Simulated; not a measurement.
# C2H4BrSi radical: one molecule under many settings

How do the results and run time of C2H4BrSi radical respond when the settings are drawn wide?

Computed with an electronic-structure code, Gaussian basis. Level: the settings change from run to run.

**1. The relaxed structure**

The geometry comes from an earlier relaxation with PBE0-D4 in a triple-zeta def2 set; it is a stationary point, not always the lowest conformer.

SMILES `C=C[SiH]Br`, 8 atoms, charge 0, spin multiplicity 2.

Atoms are counted from 1 here; the program's logs count them from 0.

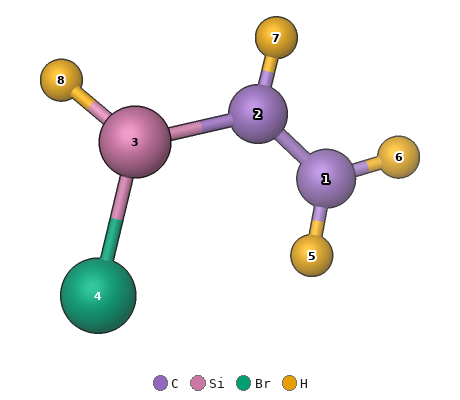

The structure; carbon purple, silicon pink, bromine teal, hydrogen amber; atoms are numbered from 1 in the order of the file.

**2. r2SCAN0/def2-mTZVP**

This run has multiplicity 4.

The input, in.yaml:

```yaml
crystal:
  periodic: [false, false, false]
  atoms:
    - {symbol: C, position_ang: [-0.125228, 1.320659, -0.144053]}
    - {symbol: C, position_ang: [0.423065, 0.276767, 0.481360]}
    - {symbol: Si, position_ang: [0.434815, -1.453723, -0.140569]}
    - {symbol: Br, position_ang: [-1.039307, -1.740299, -1.778355]}
    - {symbol: H, position_ang: [-0.673674, 1.203902, -1.073652]}
    - {symbol: H, position_ang: [-0.055482, 2.327600, 0.255854]}
    - {symbol: H, position_ang: [0.970867, 0.450385, 1.407595]}
    - {symbol: H, position_ang: [0.157243, -2.442492, 0.936020]}
basis:
  gaussian: {orbitals: def2-mTZVP}
magnetization: {spin_polarized: true, initial_magnetization: 3}
hamiltonian: {xc: {name: r2SCAN0}}
```

On the command line:

```sh
$ dft run in.yaml --threads 4 --pin off --events-out ev --progress --plain --max-ram 10444MiB
```

The program printed:

```text
Functional definition: r2SCAN0
  name "r2SCAN0"
  cite "Bursch, Neugebauer, Ehlert & Grimme, J. Chem. Phys. 156, 134105 (2022) doi:10.1063/5.0086040"
  cite "Furness, Kaplan, Ning, Perdew & Sun, J. Phys. Chem. Lett. 11, 8208 (2020) doi:10.1021/acs.jpclett.0c02405"
  cite "Furness, Kaplan, Ning, Perdew & Sun, J. Phys. Chem. Lett. 11, 9248 (2020) doi:10.1021/acs.jpclett.0c03077"
  parent r2scan
  parameter a = 0.25
  parameter k0 = 0.174
  parameter k1 = 0.065
  parameter a1 = 4.9479
  exchange = (1 - a)*r2scan_x(k0 = k0, k1 = k1, a1 = a1) + a*exact_x
  correlation = r2scan_c
996 factors; integrals over basis functions are off by at most 1.1e-3 eV
mean field evaluation 1: about -80038.7462 eV, gradient 5.0e1 eV
mean field evaluation 2: about -79943.3498 eV, gradient 1.2e2 eV
mean field evaluation 4: about -80055.6722 eV, gradient 7.7e0 eV
mean field evaluation 8: about -80056.0728 eV, gradient 3.5e-1 eV
mean field evaluation 16: about -80056.0741 eV, gradient 6.5e-4 eV
mean field -80056.07410972 eV, -2942.0064595761 hartree, gradient 4.7e-5 eV, S^2 3.762878; 0 other end points of the search recorded, 0 dependent functions left out
reference -80056.07412067 eV, -2942.0064599787 hartree; 34, 31 occupied and 74, 77 virtual orbitals, 996 factors
Total energy: -80056.07412067 eV, -2942.0064599787 hartree
```

It took 1.9 s on 4 threads of Intel Xeon 6975P-C, shared host; peak memory 0.39 GiB.

⟨S²⟩ 3.763.

**3. r2SCAN50/def2-SVP**

Options: atoms shaken by 0.03 Å, D3(BJ) dispersion, the search for lower states set to off.

The input, in.yaml:

```yaml
crystal:
  periodic: [false, false, false]
  atoms:
    - {symbol: C, position_ang: [-0.078057, 1.371714, -0.132290]}
    - {symbol: C, position_ang: [0.395447, 0.227976, 0.436762]}
    - {symbol: Si, position_ang: [0.435702, -1.500132, -0.166299]}
    - {symbol: Br, position_ang: [-1.060734, -1.724625, -1.757231]}
    - {symbol: H, position_ang: [-0.645715, 1.161634, -1.035473]}
    - {symbol: H, position_ang: [-0.016347, 2.335964, 0.284953]}
    - {symbol: H, position_ang: [0.948677, 0.473134, 1.368062]}
    - {symbol: H, position_ang: [0.171788, -2.454826, 0.929675]}
basis:
  gaussian: {orbitals: def2-SVP}
magnetization: {spin_polarized: true, initial_magnetization: 1}
hamiltonian: {xc: {name: r2SCAN50}, dispersion: d3bj}
scf: {lower_state_search: off}
output: {forces: true}
```

Launched as before.

The program printed, cut to the lines that bear on the results:

```text
Warning: the engine holds no damping parameters fitted to this dispersion correction and functional, so the run takes those fitted to r2scan50 beside the three-body term, which d3bj leaves out (hamiltonian.dispersion, under Limitations)
Functional definition: r2SCAN50
  name "r2SCAN50"
  cite "Bursch, Neugebauer, Ehlert & Grimme, J. Chem. Phys. 156, 134105 (2022) doi:10.1063/5.0086040"
  cite "Furness, Kaplan, Ning, Perdew & Sun, J. Phys. Chem. Lett. 11, 8208 (2020) doi:10.1021/acs.jpclett.0c02405"
  cite "Furness, Kaplan, Ning, Perdew & Sun, J. Phys. Chem. Lett. 11, 9248 (2020) doi:10.1021/acs.jpclett.0c03077"
  parent r2scan
[...]
967 factors; integrals over basis functions are off by at most 1.4e-3 eV
[...]
mean field -80046.88704380 eV, -2941.6688411310 hartree, gradient 3.4e-6 eV, S^2 0.809811; 0 other end points of the search recorded, 0 dependent functions left out
[...]
reference -80046.88704950 eV, -2941.6688413403 hartree; 33, 32 occupied and 65, 66 virtual orbitals, 967 factors
Total energy: -80046.96602115 eV, -2941.6717434948 hartree
Atom 0 at    -0.078057     1.371714    -0.132290 Å, force    -0.417221    -3.683230    -0.851551 eV/Å
Atom 1 at     0.395447     0.227976     0.436762 Å, force     0.681376     2.297205     1.036718 eV/Å
Atom 2 at     0.435702    -1.500132    -0.166299 Å, force    -0.008988     0.396206     0.208561 eV/Å
Atom 3 at    -1.060734    -1.724625    -1.757231 Å, force    -0.221415    -0.135793    -0.305155 eV/Å
Atom 4 at    -0.645715     1.161634    -1.035473 Å, force    -0.090513     0.874880    -0.221703 eV/Å
Atom 5 at    -0.016347     2.335964     0.284953 Å, force     0.189493     1.096247     0.472065 eV/Å
Atom 6 at     0.948677     0.473134     1.368062 Å, force    -0.154665    -0.766697    -0.345385 eV/Å
Atom 7 at     0.171788    -2.454826     0.929675 Å, force     0.021932    -0.078818     0.006449 eV/Å
Dipole moment:     0.173355     0.190738     0.231803 e Å
Checks for a lower state left out: stability, starts, cluster_reference, orbital_swaps, neighbouring_geometries, increment
```

It took 1.6 s on 4 threads of Intel Xeon 6975P-C, shared host.

Largest force 3.803 eV/Å, dipole 1.67 D, ⟨S²⟩ 0.810.

**4. HSE06/x2c-TZVPPall**

Set apart from the defaults: restricted open-shell orbitals, atoms shaken by 0.15 Å.

The input, in.yaml:

```yaml
crystal:
  periodic: [false, false, false]
  atoms:
    - {symbol: C, position_ang: [-0.038541, 1.423060, 0.037031]}
    - {symbol: C, position_ang: [0.424676, 0.455759, 0.407185]}
    - {symbol: Si, position_ang: [0.585873, -1.319870, -0.155854]}
    - {symbol: Br, position_ang: [-1.001451, -1.920686, -1.919240]}
    - {symbol: H, position_ang: [-0.970705, 0.954118, -1.197903]}
    - {symbol: H, position_ang: [0.001291, 2.276555, 0.369790]}
    - {symbol: H, position_ang: [0.913139, 0.646590, 1.531062]}
    - {symbol: H, position_ang: [0.021838, -2.359249, 1.094226]}
basis:
  gaussian: {orbitals: x2c-TZVPPall}
magnetization: {spin_polarized: false, initial_magnetization: 1}
hamiltonian: {xc: {name: HSE06}}
```

Launched as before.

The program printed, cut to the lines that bear on the results:

```text
Functional definition: HSE06
  name "HSE06"
  cite "Heyd, Scuseria & Ernzerhof, J. Chem. Phys. 118, 8207 (2003) doi:10.1063/1.1564060"
  cite "Krukau, Vydrov, Izmaylov & Scuseria, J. Chem. Phys. 125, 224106 (2006) doi:10.1063/1.2404663"
  cite "Heyd & Scuseria, J. Chem. Phys. 120, 7274 (2004) doi:10.1063/1.1668634"
  cite "Ernzerhof & Perdew, J. Chem. Phys. 109, 3313 (1998) doi:10.1063/1.476928"
  cite "Perdew, Burke & Ernzerhof, Phys. Rev. Lett. 77, 3865 (1996) doi:10.1103/PhysRevLett.77.3865"
  parent pbe
[...]
  # The whole range is PBE's own exchange, as in plane waves. The composition of these papers is wPBEh.
[...]
1312 factors; their error is unknown
96 factors; integrals over basis functions are off by at most 6.0e-7 eV
[...]
mean field -80935.23627950 eV, -2974.3150733983 hartree, gradient 3.2e-5 eV, S^2 0.750000; 2 other end points of the search recorded, 0 dependent functions left out
reference -80935.23631792 eV, -2974.3150748099 hartree; 33, 32 occupied and 175, 176 virtual orbitals, 1312 factors
Total energy: -80935.23631792 eV, -2974.3150748099 hartree
Relativity: scalar
```

Wall time 4.2 s (4 threads of Intel Xeon 6975P-C, shared host); peak memory 0.98 GiB.

**5. B2GP-PLYP/def2-SVPD**

The input, in.yaml:

```yaml
crystal:
  periodic: [false, false, false]
  atoms:
    - {symbol: C, position_ang: [-0.125228, 1.320659, -0.144053]}
    - {symbol: C, position_ang: [0.423065, 0.276767, 0.481360]}
    - {symbol: Si, position_ang: [0.434815, -1.453723, -0.140569]}
    - {symbol: Br, position_ang: [-1.039307, -1.740299, -1.778355]}
    - {symbol: H, position_ang: [-0.673674, 1.203902, -1.073652]}
    - {symbol: H, position_ang: [-0.055482, 2.327600, 0.255854]}
    - {symbol: H, position_ang: [0.970867, 0.450385, 1.407595]}
    - {symbol: H, position_ang: [0.157243, -2.442492, 0.936020]}
basis:
  gaussian: {orbitals: def2-SVPD}
magnetization: {spin_polarized: true, initial_magnetization: 1}
hamiltonian: {xc: {name: B2GP-PLYP}}
```

Launched as before.

The program printed, cut to the lines that bear on the results:

```text
Functional definition: B2GP-PLYP
  name "B2GP-PLYP"
  cite "Karton, Tarnopolsky, Lamère, Schatz & Martin, J. Phys. Chem. A 112, 12868 (2008) doi:10.1021/jp801805p"
  cite "Becke, Phys. Rev. A 38, 3098 (1988) doi:10.1103/PhysRevA.38.3098"
  cite "Lee, Yang & Parr, Phys. Rev. B 37, 785 (1988) doi:10.1103/PhysRevB.37.785"
[...]
1344 factors; integrals over basis functions are off by at most 1.0e-3 eV
[...]
mean field -80021.28605431 eV, -2940.7280221202 hartree, gradient 3.7e-6 eV, S^2 0.780290; 0 other end points of the search recorded, 0 dependent functions left out
16 core orbitals not correlated: weight in the atoms' cores, before any rotation towards them, 1.000 or more for the frozen orbitals, at most 0.000 for the correlated occupied ones
reference -80021.28617987 eV, -2940.7280267344 hartree; 17, 16 occupied and 104, 105 virtual orbitals, 1344 factors
second order -18.69357874 eV of doubles, -0.00000000 eV of singles
Total energy: -80028.01586822 eV, -2940.9753382195 hartree
```

Run time: 2.3 s. Hardware: 4 threads of Intel Xeon 6975P-C, shared host; peak memory 0.47 GiB.

⟨S²⟩ 0.780.

**6. LC-wPBE/STO-3G**

Set apart from the defaults: atoms shaken by 0.08 Å.

The input, in.yaml:

```yaml
crystal:
  periodic: [false, false, false]
  atoms:
    - {symbol: C, position_ang: [-0.256002, 1.342971, -0.091051]}
    - {symbol: C, position_ang: [0.406130, 0.268621, 0.465852]}
    - {symbol: Si, position_ang: [0.427593, -1.404749, -0.215483]}
    - {symbol: Br, position_ang: [-1.106357, -1.691636, -1.695697]}
    - {symbol: H, position_ang: [-0.794171, 1.293352, -0.981249]}
    - {symbol: H, position_ang: [0.058689, 2.377509, 0.216895]}
    - {symbol: H, position_ang: [1.066578, 0.435965, 1.531302]}
    - {symbol: H, position_ang: [0.232956, -2.374669, 0.839487]}
basis:
  gaussian: {orbitals: STO-3G}
magnetization: {spin_polarized: true, initial_magnetization: 1}
hamiltonian: {xc: {name: LC-wPBE}}
output: {forces: true}
```

Same command.

The program printed, cut to the lines that bear on the results:

```text
Functional definition: LC-wPBE
  name "LC-wPBE"
  cite "Vydrov & Scuseria, J. Chem. Phys. 125, 234109 (2006) doi:10.1063/1.2409292"
  cite "Heyd & Scuseria, J. Chem. Phys. 120, 7274 (2004) doi:10.1063/1.1668634"
  cite "Ernzerhof & Perdew, J. Chem. Phys. 109, 3313 (1998) doi:10.1063/1.476928"
  cite "Perdew, Burke & Ernzerhof, Phys. Rev. Lett. 77, 3865 (1996) doi:10.1103/PhysRevLett.77.3865"
  parent pbe
[...]
466 factors; integrals over basis functions are off by at most 3.5e-5 eV
195 factors; integrals over basis functions are off by at most 1.8e-6 eV
[...]
mean field -79163.63801270 eV, -2909.2100379256 hartree, gradient 2.8e-5 eV, S^2 0.797564; 0 other end points of the search recorded, 0 dependent functions left out
[...]
reference -79163.63801270 eV, -2909.2100379258 hartree; 33, 32 occupied and 8, 9 virtual orbitals, 466 factors
Total energy: -79163.63801270 eV, -2909.2100379258 hartree
Atom 0 at    -0.256002     1.342971    -0.091051 Å, force     4.311524    -0.175112     3.246443 eV/Å
Atom 1 at     0.406130     0.268621     0.465852 Å, force     0.550712     2.655468     3.058011 eV/Å
Atom 2 at     0.427593    -1.404749    -0.215483 Å, force     0.644885    -0.564955     0.639071 eV/Å
Atom 3 at    -1.106357    -1.691636    -1.695697 Å, force    -0.750197    -0.099940    -0.715126 eV/Å
Atom 4 at    -0.794171     1.293352    -0.981249 Å, force    -1.478195    -0.402809    -2.109913 eV/Å
Atom 5 at     0.058689     2.377509     0.216895 Å, force    -1.011580    -0.992425     0.051608 eV/Å
Atom 6 at     1.066578     0.435965     1.531302 Å, force    -2.323369    -0.381457    -4.156437 eV/Å
Atom 7 at     0.232956    -2.374669     0.839487 Å, force     0.056221    -0.038769    -0.013657 eV/Å
Dipole moment:     0.372703     0.034391     0.210726 e Å
```

It took 0.55 s on 4 threads of Intel Xeon 6975P-C, shared host.

Largest force 5.400 eV/Å, dipole 2.06 D, ⟨S²⟩ 0.798.

[end of part 1 of 2]
